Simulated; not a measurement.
## Cr2GeC: geometry relaxation (part 1 of 3)

- system: Cr2GeC (P6₃/mmc, 8 atoms in the cell)
- method: DFT r2SCAN, scalar-relativistic, plane waves, PAW, spin-polarised

The structure derives from a Materials Project entry. Figures and captions count atoms from 1; the log counts them from 0 in places.

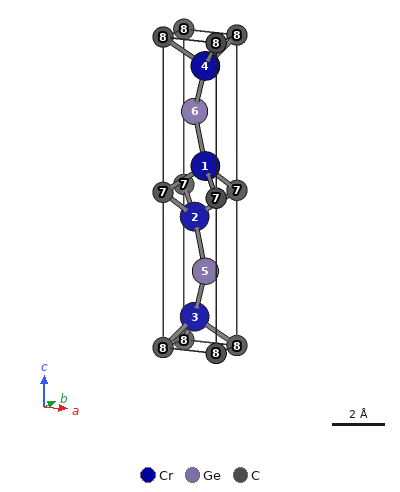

Fig. 1: The structure as given in the input (ball-and-stick view of the cell of the calculation, seen slightly off an axis; atoms are numbered from 1 in the order of the input).

Input
```yaml
crystal:
  lattice:
    - [2.9797873596, 0.0, 0.0]
    - [-1.4898936798, 2.5805715513, 0.0]
    - [0.0, 0.0, 12.2204583429]
  atoms:
    - { symbol: Cr, position: [0.6666666667, 0.3333333333, 0.5888431677], spin: 2.18 }
    - { symbol: Cr, position: [0.3333333333, 0.6666666667, 0.4111568323], spin: 2.18 }
    - { symbol: Cr, position: [0.3333333333, 0.6666666667, 0.0888431677], spin: 2.18 }
    - { symbol: Cr, position: [0.6666666667, 0.3333333333, 0.9111568323], spin: 2.18 }
    - { symbol: Ge, position: [0.6666666667, 0.3333333333, 0.25] }
    - { symbol: Ge, position: [0.3333333333, 0.6666666667, 0.75] }
    - { symbol: C, position: [0.0, 0.0, 0.5] }
    - { symbol: C, position: [0.0, 0.0, 0.0] }
basis:
  ecutwfc: 500
  ecutrho_ratio: 4
kpoints:
  mp_grid: { grid: [14, 14, 4] }
hamiltonian:
  xc: r2scan
scf:
  occupations: { method: gaussian, width: 0.05 }
output:
  forces: true
  stress: true
  eigenvalues: true
  populations: true
magnetization:
  spin_polarized: true
relax:
  f_tol: 0.01
  max_steps: 40
  cell: { stress_tol: 0.1, fix: [volume] }
```

Run as:
```bash
dft run input.yaml --threads 4 --pin off --max-ram 10240MiB --backend cpu --events-out ev --progress --plain --runs-dir out
```

What the program printed
```
Engine: dft, x86_64-unknown-linux-gnu
Pseudopotentials: kind: paw
Pseudopotential: Cr, paw, valence charge 14, recommended cutoff 500 eV (meta_gga), Cr.paw
Pseudopotential: Ge, paw, valence charge 14, recommended cutoff 500 eV (meta_gga), Ge.paw
Pseudopotential: C, paw, valence charge 4, recommended cutoff 500 eV (meta_gga), C.paw
Functional definition: r2SCAN
  parameter k0 = 0.174
  parameter k1 = 0.065
  parameter a1 = 4.9479
  exchange = r2scan_x(k0 = k0, k1 = k1, a1 = a1)
  correlation = r2scan_c
Crystal: 8 atoms, lattice volume = 93.970 Å³
Basis set: ecut = 500 eV, 2457 PW (Γ), exchange–correlation on 96×96×360 points (64 copies of the dense FFT grid, shifted against one another)
Bands: 61, of which v1, the nominal top of the filled ones, is band 46 counted from 1 (45 counted from 0)
Symmetry: 24 space group operations
Space group: P63/mmc (ITA 194), of the structure as read, at distance tolerance 4.5e-5 Å
Magnetic group: BNS 194.263 (UNI 1493), of the structure as read, at distance tolerance 4.5e-5 Å
k-points: 72 of 784
Non-local potential: Cr, projectors of the file, l = 0: 3, l = 1: 2, l = 2: 3, l = 3: 1
Non-local potential: Ge, projectors of the file, l = 0: 2, l = 1: 2, l = 2: 3, l = 3: 1
Non-local potential: C, projectors of the file, l = 0: 2, l = 1: 2, l = 2: 1
PAW form: soft (Blöchl's): semilocal exchange-correlation on the pseudo side does not see the compensation charge
PAW frozen core: Cr, regenerated for the run's functional (the file was generated under x = pbe(κ = 0.804, μ = 0.2195149727645171), c = pbe(β = 0.06672455060314922))
PAW frozen core: Ge, regenerated for the run's functional (the file was generated under x = pbe(κ = 0.804, μ = 0.2195149727645171), c = pbe(β = 0.06672455060314922))
PAW frozen core: C, regenerated for the run's functional (the file was generated under x = pbe(κ = 0.804, μ = 0.2195149727645171), c = pbe(β = 0.06672455060314922))
PAW one-centre angular grid: Cr, 590 points (default); XC on 160 Gauss nodes
PAW one-centre angular grid: Ge, 590 points (default); XC on 160 Gauss nodes
PAW one-centre angular grid: C, 302 points (default); XC on 239 of its mesh's 2573 points in the sphere
Initial density: superposition of atomic densities (chi_scale 0.1, normalization cell, long waves kept (reshape's long-wave potential 0.21 eV rms))
Starting moments: Σ|m| = 8.72 μB on 4 of 8 sites
Initial wavefunctions: pseudopotential atomic-orbital guess
Functional: x = r2scan, c = r2scan; τ floored in thin density (d = 2e-4 eV/Å³)
SCF iter   1: F=—  HF=-22647.901761 eV  |F-HF|=—  |Δ(HF+E_count)|=         —  Δρ=1.01e-1 (↑1.01e-1 ↓8.57e-2)  dr2=3.60e1  dr2_τ=4.11e-1  dr2_m=3.05e-1  M=6.655 μB ∫|m|=7.324 μB  β_m=1.00  ethr=3.10e-3  ⟨swp⟩=6.0  Hψ=28372  notcnv=0  defer=5
Mixer restart at iter 1: flushing history
preconditioner: auto → Kerker (q_TF=auto, 2.719 Å⁻¹)  [metal: Δε(μ)=0.008 eV  Ē_g=15.334 eV  σ=0.050 eV  W_gap=0.09  n_scr=40 (ndim 8)  ℏωp=29.7 eV  f_vac=0.000  D(μ)=5.44/eV (n_scr^D=66)]
spin=Collinear: Kerker preconditioning applied to the charge; magnetization (m = ρ↑ − ρ↓) channel mixes plain (no charge-response kernel on spin).
SCF iter   2: F=—  HF=-22641.918536 eV  |F-HF|=—  |Δ(HF+E_count)|=    5.98e0  Δρ=5.49e-2 (↑3.35e-2 ↓5.49e-2)  dr2=8.97e0  dr2_τ=4.77e-2  dr2_m=1.54e-1  M=6.823 μB ∫|m|=7.873 μB  β_m=0.80  ethr=3.10e-3  ⟨swp⟩=3.0  Hψ=18627  notcnv=0  defer=801  κ⁻¹=1.0e0(r=1)
SCF iter   3: F=—  HF=-22639.439101 eV  |F-HF|=—  |Δ(HF+E_count)|=    2.48e0  Δρ=2.13e-2 (↑2.13e-2 ↓1.66e-2)  dr2=4.52e-1  dr2_τ=2.16e-2  dr2_m=8.25e-2  M=7.111 μB ∫|m|=8.475 μB  β_m=1.00  ethr=3.10e-3  ⟨swp⟩=2.5  Hψ=15389  notcnv=0  defer=792  κ⁻¹=4.3e-2(r=2)
SCF iter   4: F=—  HF=-22639.614099 eV  |F-HF|=—  |Δ(HF+E_count)|=   1.75e-1  Δρ=1.13e-2 (↑1.13e-2 ↓1.05e-2)  dr2=1.71e-1  dr2_τ=7.14e-3  dr2_m=3.02e-3  M=7.260 μB ∫|m|=8.656 μB  β_m=1.00  ethr=4.91e-4  ⟨swp⟩=2.2  Hψ=13358  notcnv=0  defer=779  κ⁻¹=3.0e-3(r=3)
SCF iter   5: F=—  HF=-22640.087975 eV  |F-HF|=—  |Δ(HF+E_count)|=         —  Δρ=2.01e-2 (↑2.01e-2 ↓1.21e-2)  dr2=9.51e-2  dr2_τ=7.34e-3  dr2_m=2.08e-1  M=8.277 μB ∫|m|=9.856 μB  β_m=1.00  ethr=1.86e-4  ⟨swp⟩=2.1  Hψ=16278  notcnv=0  defer=779  κ⁻¹=3.0e-3(r=3)
SCF iter   6: F=—  HF=-22640.181024 eV  |F-HF|=—  |Δ(HF+E_count)|=   9.30e-2  Δρ=6.37e-3 (↑6.37e-3 ↓4.21e-3)  dr2=5.18e-2  dr2_τ=1.20e-3  dr2_m=1.77e-2  M=8.589 μB ∫|m|=10.300 μB  β_m=1.00  ethr=1.03e-4  ⟨swp⟩=2.2  Hψ=16571  notcnv=0  defer=775  κ⁻¹=6.0e-4(r=4)
SCF iter   7: F=—  HF=-22640.140980 eV  |F-HF|=—  |Δ(HF+E_count)|=   4.00e-2  Δρ=2.60e-3 (↑2.60e-3 ↓1.75e-3)  dr2=3.11e-2  dr2_τ=1.73e-4  dr2_m=9.29e-4  M=8.715 μB ∫|m|=10.553 μB  β_m=1.00  ethr=5.64e-5  ⟨swp⟩=2.0  Hψ=12898  notcnv=0  defer=770  κ⁻¹=4.6e-5(r=5)
SCF iter   8: F=—  HF=-22640.135292 eV  |F-HF|=—  |Δ(HF+E_count)|=   5.69e-3  Δρ=5.44e-3 (↑5.44e-3 ↓1.63e-3)  dr2=2.22e-2  dr2_τ=4.74e-4  dr2_m=9.39e-3  M=8.571 μB ∫|m|=10.432 μB  β_m=1.00  ethr=3.38e-5  ⟨swp⟩=2.0  Hψ=16824  notcnv=0  defer=770  κ⁻¹=1.8e-5(r=6)
SCF iter   9: F=—  HF=-22640.145985 eV  |F-HF|=—  |Δ(HF+E_count)|=   1.07e-2  Δρ=1.37e-3 (↑1.02e-3 ↓1.37e-3)  dr2=5.95e-3  dr2_τ=5.82e-5  dr2_m=3.01e-4  M=8.558 μB ∫|m|=10.364 μB  β_m=1.00  ethr=2.42e-5  ⟨swp⟩=2.0  Hψ=12478  notcnv=0  defer=767  κ⁻¹=1.8e-5(r=7)
SCF iter  10: F=—  HF=-22640.144550 eV  |F-HF|=—  |Δ(HF+E_count)|=   1.44e-3  Δρ=9.13e-4 (↑9.13e-4 ↓4.48e-4)  dr2=1.38e-3  dr2_τ=1.78e-5  dr2_m=9.00e-5  M=8.638 μB ∫|m|=10.451 μB  β_m=1.00  ethr=6.47e-6  ⟨swp⟩=2.3  Hψ=14700  notcnv=0  defer=762  κ⁻¹=2.2e-6(r=8)
SCF iter  11: F=—  HF=-22640.146330 eV  |F-HF|=—  |Δ(HF+E_count)|=   1.78e-3  Δρ=2.67e-4 (↑2.67e-4 ↓2.08e-4)  dr2=1.10e-4  dr2_τ=2.65e-6  dr2_m=1.41e-5  M=8.668 μB ∫|m|=10.484 μB  β_m=1.00  ethr=1.49e-6  ⟨swp⟩=2.1  Hψ=15937  notcnv=0  defer=732  κ⁻¹=1.7e-6(r=8)
SCF iter  12: F=—  HF=-22640.147106 eV  |F-HF|=—  |Δ(HF+E_count)|=   7.76e-4  Δρ=1.78e-4 (↑1.78e-4 ↓1.40e-4)  dr2=7.57e-5  dr2_τ=8.10e-7  dr2_m=3.07e-6  M=8.664 μB ∫|m|=10.490 μB  β_m=1.00  ethr=1.20e-7  ⟨swp⟩=2.0  Hψ=15455  notcnv=0  defer=731  κ⁻¹=3.1e-5(r=8)
SCF iter  13: F=—  HF=-22640.147357 eV  |F-HF|=—  |Δ(HF+E_count)|=   2.51e-4  Δρ=1.21e-4 (↑9.93e-5 ↓1.21e-4)  dr2=4.38e-5  dr2_τ=3.50e-7  dr2_m=1.93e-6  M=8.659 μB ∫|m|=10.488 μB  β_m=1.00  ethr=8.23e-8  ⟨swp⟩=2.0  Hψ=15407  notcnv=0  defer=731  κ⁻¹=1.2e-5(r=8)
SCF iter  14: F=—  HF=-22640.147386 eV  |F-HF|=—  |Δ(HF+E_count)|=   2.89e-5  Δρ=4.38e-5 (↑4.38e-5 ↓3.96e-5)  dr2=5.46e-6  dr2_τ=4.30e-8  dr2_m=2.25e-7  M=8.652 μB ∫|m|=10.478 μB  β_m=1.00  ethr=4.76e-8  ⟨swp⟩=2.0  Hψ=15394  notcnv=0  defer=731  κ⁻¹=2.6e-6(r=8)
SCF iter  15: F=—  HF=-22640.147390 eV  |F-HF|=—  |Δ(HF+E_count)|=   4.15e-6  Δρ=3.45e-5 (↑2.98e-5 ↓3.45e-5)  dr2=3.37e-6  dr2_τ=2.55e-8  dr2_m=3.62e-8  M=8.652 μB ∫|m|=10.477 μB  β_m=1.00  ethr=5.93e-9  ⟨swp⟩=2.0  Hψ=11639  notcnv=0  defer=731  κ⁻¹=3.4e-6(r=8)
SCF iter  16: F=—  HF=-22640.147395 eV  |F-HF|=—  |Δ(HF+E_count)|=   4.60e-6  Δρ=2.17e-5 (↑1.32e-5 ↓2.17e-5)  dr2=9.72e-7  dr2_τ=1.00e-8  dr2_m=6.85e-8  M=8.654 μB ∫|m|=10.480 μB  β_m=1.00  ethr=3.66e-9  ⟨swp⟩=2.0  Hψ=15417  notcnv=0  defer=731  κ⁻¹=9.9e-6(r=8)
SCF iter  17: F=—  HF=-22640.147396 eV  |F-HF|=—  |Δ(HF+E_count)|=   1.20e-6  Δρ=1.26e-5 (↑1.26e-5 ↓1.16e-5)  dr2=4.90e-7  dr2_τ=4.49e-9  dr2_m=1.02e-8  M=8.655 μB ∫|m|=10.482 μB  β_m=1.00  ethr=1.06e-9  ⟨swp⟩=2.1  Hψ=15450  notcnv=0  defer=731  κ⁻¹=2.6e-6(r=8)
SCF iter  18: F=—  HF=-22640.147396 eV  |F-HF|=—  |Δ(HF+E_count)|=   4.29e-7  Δρ=4.75e-6 (↑4.75e-6 ↓4.02e-6)  dr2=5.43e-8  dr2_τ=6.20e-10  dr2_m=1.73e-9  M=8.654 μB ∫|m|=10.480 μB  β_m=1.00  ethr=5.33e-10  ⟨swp⟩=2.0  Hψ=15421  notcnv=0  defer=731  κ⁻¹=4.3e-6(r=8)
SCF iter  19: F=—  HF=-22640.147396 eV  |F-HF|=—  |Δ(HF+E_count)|=   1.02e-7  Δρ=3.94e-6 (↑3.94e-6 ↓2.43e-6)  dr2=2.43e-8  dr2_τ=3.73e-10  dr2_m=1.59e-9  M=8.653 μB ∫|m|=10.480 μB  β_m=1.00  ethr=5.91e-11  ⟨swp⟩=2.0  Hψ=15404  notcnv=0  defer=731  κ⁻¹=7.5e-5(r=8)
SCF iter  20: F=—  HF=-22640.147396 eV  |F-HF|=—  |Δ(HF+E_count)|=   7.04e-8  Δρ=3.03e-6 (↑3.03e-6 ↓1.68e-6)  dr2=7.54e-9  dr2_τ=1.91e-10  dr2_m=2.70e-9  M=8.653 μB ∫|m|=10.479 μB  β_m=1.00  ethr=2.64e-11  ⟨swp⟩=2.0  Hψ=15391  notcnv=0  defer=731  κ⁻¹=1.1e-5(r=8)
SCF iter  21: F=-22640.147396 eV  HF=-22640.147396 eV  |F-HF|=2.34e-8  |Δ(HF+E_count)|=   2.56e-8  Δρ=4.22e-6 (↑4.22e-6 ↓1.08e-6)  dr2=3.32e-8  dr2_τ=2.32e-10  dr2_m=3.31e-9  M=8.653 μB ∫|m|=10.480 μB  ethr=8.19e-12  ⟨swp⟩=7.3  Hψ=33775  notcnv=0
SCF 1 converged in 21 iterations: F = -22640.147396 eV  dr2 = 3.32e-8
  greatest PAW one-centre occupation: 1.000 electrons in one spin orbital (limit 2), on the Cr atom at site 3 (counted from 0), in its partial waves of l = 0
relax step   1: F+E_penalty+E_count = -22640.14739579 eV  Δ(F+E_penalty+E_count) = +0.000e0 eV  max|allowed force component| = 4.550e-2 eV/Å  Δτ_max = 0.0000 Å  P = -0.101 GPa  Ω = 93.970 Å³  fix = [volume]  reactions: volume -0.101 GPa  (21 SCF iters, dr2 threshold 1.00e-7 eV, accepted)
Initial density: handed on by an earlier stage of this run
Starting moments: Σ|m| = 8.72 μB on 4 of 8 sites; this step starts from the density that it was given
Initial wavefunctions: those handed on with the density
iter 1 solved again at ethr=5.77e-8 eV; its pass at ethr=3.10e-3 eV (dr2=5.31e-5 eV) is discarded
SCF iter   1: F=—  HF=-22640.147145 eV  |F-HF|=—  |Δ(HF+E_count)|=         —  Δρ=1.66e-4 (↑1.66e-4 ↓1.08e-4)  dr2=5.97e-5  dr2_τ=1.55e-4  dr2_m=9.54e-6  M=8.653 μB ∫|m|=10.474 μB  β_m=1.00  ethr=5.77e-8  ⟨swp⟩=2.0  Hψ=30994  notcnv=0
preconditioner: auto → none  [metal: Δε(μ)=0.007 eV  Ē_g=14.536 eV  σ=0.050 eV  W_gap=0.08  n_scr=8 (ndim 8)  ℏωp=29.7 eV  f_vac=0.000  D(μ)=4.55/eV (n_scr^D=52)]
SCF iter   2: F=—  HF=-22640.147561 eV  |F-HF|=—  |Δ(HF+E_count)|=   4.16e-4  Δρ=7.66e-5 (↑7.66e-5 ↓5.83e-5)  dr2=1.52e-5  dr2_τ=2.91e-7  dr2_m=1.41e-6  M=8.650 μB ∫|m|=10.472 μB  β_m=1.00  ethr=5.77e-8  ⟨swp⟩=2.0  Hψ=15424  notcnv=0  κ⁻¹=1.0e0(r=1)
SCF iter   3: F=—  HF=-22640.147560 eV  |F-HF|=—  |Δ(HF+E_count)|=   8.43e-7  Δρ=4.03e-5 (↑4.03e-5 ↓3.78e-5)  dr2=4.27e-6  dr2_τ=8.44e-8  dr2_m=2.38e-8  M=8.650 μB ∫|m|=10.472 μB  β_m=1.00  ethr=1.66e-8  ⟨swp⟩=2.0  Hψ=10859  notcnv=0  κ⁻¹=4.9e-2(r=2)
SCF iter   4: F=—  HF=-22640.147568 eV  |F-HF|=—  |Δ(HF+E_count)|=   8.09e-6  Δρ=2.59e-5 (↑2.58e-5 ↓2.59e-5)  dr2=1.46e-6  dr2_τ=4.94e-8  dr2_m=1.44e-9  M=8.650 μB ∫|m|=10.472 μB  β_m=1.00  ethr=4.64e-9  ⟨swp⟩=2.0  Hψ=10514  notcnv=0  κ⁻¹=2.8e-3(r=3)
SCF iter   5: F=—  HF=-22640.147575 eV  |F-HF|=—  |Δ(HF+E_count)|=   7.00e-6  Δρ=1.44e-5 (↑1.44e-5 ↓1.06e-5)  dr2=3.54e-7  dr2_τ=1.07e-8  dr2_m=2.53e-8  M=8.650 μB ∫|m|=10.472 μB  β_m=1.00  ethr=1.59e-9  ⟨swp⟩=2.0  Hψ=13530  notcnv=0  κ⁻¹=1.7e-4(r=4)
SCF iter   6: F=—  HF=-22640.147577 eV  |F-HF|=—  |Δ(HF+E_count)|=   2.22e-6  Δρ=4.03e-6 (↑4.03e-6 ↓3.12e-6)  dr2=3.72e-8  dr2_τ=6.96e-10  dr2_m=7.78e-10  M=8.651 μB ∫|m|=10.473 μB  β_m=1.00  ethr=3.85e-10  ⟨swp⟩=2.1  Hψ=15441  notcnv=0  κ⁻¹=6.1e-5(r=5)
SCF iter   7: F=—  HF=-22640.147578 eV  |F-HF|=—  |Δ(HF+E_count)|=   3.84e-7  Δρ=1.96e-6 (↑1.62e-6 ↓1.96e-6)  dr2=9.50e-9  dr2_τ=1.20e-10  dr2_m=5.06e-10  M=8.651 μB ∫|m|=10.473 μB  β_m=1.00  ethr=4.04e-11  ⟨swp⟩=2.5  Hψ=15513  notcnv=0  κ⁻¹=4.6e-6(r=6)
SCF iter   8: F=—  HF=-22640.147578 eV  |F-HF|=—  |Δ(HF+E_count)|=   1.14e-7  Δρ=1.68e-6 (↑1.04e-6 ↓1.68e-6)  dr2=2.65e-9  dr2_τ=6.27e-11  dr2_m=9.58e-10  M=8.651 μB ∫|m|=10.473 μB  β_m=1.00  ethr=1.03e-11  ⟨swp⟩=2.2  Hψ=15509  notcnv=0  κ⁻¹=1.3e-6(r=7)
SCF iter   9: F=-22640.147578 eV  HF=-22640.147578 eV  |F-HF|=7.27e-9  |Δ(HF+E_count)|=   3.53e-8  Δρ=2.53e-6 (↑2.53e-6 ↓7.82e-7)  dr2=1.06e-8  dr2_τ=1.05e-10  dr2_m=1.03e-9  M=8.651 μB ∫|m|=10.473 μB  ethr=2.88e-12  ⟨swp⟩=1.0  Hψ=24918  notcnv=0
SCF 2 converged in 9 iterations: F = -22640.147578 eV  dr2 = 1.06e-8
relax step   2: F+E_penalty+E_count = -22640.14757766 eV  Δ(F+E_penalty+E_count) = -1.819e-4 eV  max|allowed force component| = 1.666e-2 eV/Å  Δτ_max = 0.0014 Å  P = -0.041 GPa  Ω = 93.970 Å³  energy of the carried Pulay correction = +4.021e-17 eV  fix = [volume]  reactions: volume -0.041 GPa  (9 SCF iters, dr2 threshold 1.29e-7 eV, accepted)
iter 1 solved again at ethr=1.90e-8 eV; its pass at ethr=3.10e-3 eV (dr2=1.75e-5 eV) is discarded
SCF iter   1: F=—  HF=-22640.147471 eV  |F-HF|=—  |Δ(HF+E_count)|=         —  Δρ=9.61e-5 (↑9.61e-5 ↓6.60e-5)  dr2=1.96e-5  dr2_τ=5.37e-5  dr2_m=3.18e-6  M=8.650 μB ∫|m|=10.470 μB  β_m=1.00  ethr=1.90e-8  ⟨swp⟩=2.0  Hψ=30738  notcnv=0
preconditioner: auto → none  [metal: Δε(μ)=0.008 eV  Ē_g=14.537 eV  σ=0.050 eV  W_gap=0.09  n_scr=8 (ndim 8)  ℏωp=29.7 eV  f_vac=0.000  D(μ)=4.56/eV (n_scr^D=52)]
SCF iter   2: F=—  HF=-22640.147599 eV  |F-HF|=—  |Δ(HF+E_count)|=   1.28e-4  Δρ=4.54e-5 (↑4.54e-5 ↓3.55e-5)  dr2=5.12e-6  dr2_τ=1.00e-7  dr2_m=5.44e-7  M=8.649 μB ∫|m|=10.468 μB  β_m=1.00  ethr=1.90e-8  ⟨swp⟩=2.0  Hψ=15424  notcnv=0  κ⁻¹=1.0e0(r=1)
SCF iter   3: F=—  HF=-22640.147599 eV  |F-HF|=—  |Δ(HF+E_count)|=   6.84e-9  Δρ=2.26e-5 (↑2.26e-5 ↓2.22e-5)  dr2=1.50e-6  dr2_τ=2.79e-8  dr2_m=6.79e-9  M=8.649 μB ∫|m|=10.468 μB  β_m=1.00  ethr=5.57e-9  ⟨swp⟩=2.0  Hψ=10862  notcnv=0  κ⁻¹=4.8e-2(r=2)
SCF iter   4: F=—  HF=-22640.147602 eV  |F-HF|=—  |Δ(HF+E_count)|=   3.04e-6  Δρ=1.46e-5 (↑1.45e-5 ↓1.46e-5)  dr2=5.06e-7  dr2_τ=1.65e-8  dr2_m=5.98e-10  M=8.649 μB ∫|m|=10.468 μB  β_m=1.00  ethr=1.64e-9  ⟨swp⟩=2.0  Hψ=10681  notcnv=0  κ⁻¹=3.2e-3(r=3)
SCF iter   5: F=—  HF=-22640.147604 eV  |F-HF|=—  |Δ(HF+E_count)|=   2.57e-6  Δρ=8.16e-6 (↑8.16e-6 ↓6.15e-6)  dr2=1.25e-7  dr2_τ=3.84e-9  dr2_m=6.67e-9  M=8.649 μB ∫|m|=10.469 μB  β_m=1.00  ethr=5.49e-10  ⟨swp⟩=2.0  Hψ=13530  notcnv=0  κ⁻¹=1.7e-4(r=4)
SCF iter   6: F=—  HF=-22640.147605 eV  |F-HF|=—  |Δ(HF+E_count)|=   9.14e-7  Δρ=2.05e-6 (↑2.05e-6 ↓1.72e-6)  dr2=1.03e-8  dr2_τ=1.83e-10  dr2_m=2.98e-10  M=8.649 μB ∫|m|=10.469 μB  β_m=1.00  ethr=1.36e-10  ⟨swp⟩=2.2  Hψ=15456  notcnv=0  κ⁻¹=3.6e-5(r=5)
SCF iter   7: F=—  HF=-22640.147605 eV  |F-HF|=—  |Δ(HF+E_count)|=   1.12e-7  Δρ=1.21e-6 (↑9.82e-7 ↓1.21e-6)  dr2=3.73e-9  dr2_τ=4.27e-11  dr2_m=1.86e-10  M=8.649 μB ∫|m|=10.469 μB  β_m=1.00  ethr=1.12e-11  ⟨swp⟩=2.1  Hψ=13293  notcnv=0  κ⁻¹=5.1e-6(r=6)
SCF iter   8: F=—  HF=-22640.147605 eV  |F-HF|=—  |Δ(HF+E_count)|=   4.10e-8  Δρ=1.04e-6 (↑7.22e-7 ↓1.04e-6)  dr2=9.49e-10  dr2_τ=2.72e-11  dr2_m=4.07e-10  M=8.649 μB ∫|m|=10.469 μB  β_m=1.00  ethr=4.05e-12  ⟨swp⟩=2.2  Hψ=15497  notcnv=0  κ⁻¹=2.1e-6(r=7)
SCF iter   9: F=-22640.147605 eV  HF=-22640.147605 eV  |F-HF|=4.47e-9  |Δ(HF+E_count)|=   1.43e-8  Δρ=1.87e-6 (↑1.87e-6 ↓5.53e-7)  dr2=5.96e-9  dr2_τ=5.42e-11  dr2_m=5.58e-10  M=8.649 μB ∫|m|=10.469 μB  ethr=1.03e-12  ⟨swp⟩=1.1  Hψ=24876  notcnv=0
the search or the solves at the SCF's close seem to have found levels that the self-consistency loop had missed (the run counts 1). By its estimate they hold under 1e-12 electrons; where the run keeps them, the occupations were computed again with them
SCF 3 converged in 9 iterations: F = -22640.147605 eV  dr2 = 5.96e-9
relax step   3: F+E_penalty+E_count = -22640.14760545 eV  Δ(F+E_penalty+E_count) = -2.779e-5 eV  max|allowed force component| = 2.784e-4 eV/Å  Δτ_max = 0.0008 Å  P = -0.010 GPa  Ω = 93.970 Å³  energy of the carried Pulay correction = -1.005e-17 eV  fix = [volume]  reactions: volume -0.010 GPa  (9 SCF iters, dr2 threshold 1.74e-8 eV, accepted)
Initial wavefunctions: pseudopotential atomic-orbital guess (no wavefunctions were taken with the density)
iter 1 solved again at ethr=2.84e-8 eV; its pass at ethr=3.10e-3 eV (dr2=2.61e-5 eV) is discarded
```

Timing: the r2SCAN fixed-volume relaxation behind this (8 atoms in its input) needed 89 s of wall time on 4 threads of Intel Xeon Platinum 8488C (Sapphire Rapids), with a peak memory of 1.3 GiB. The host was shared, and the program was a development build.
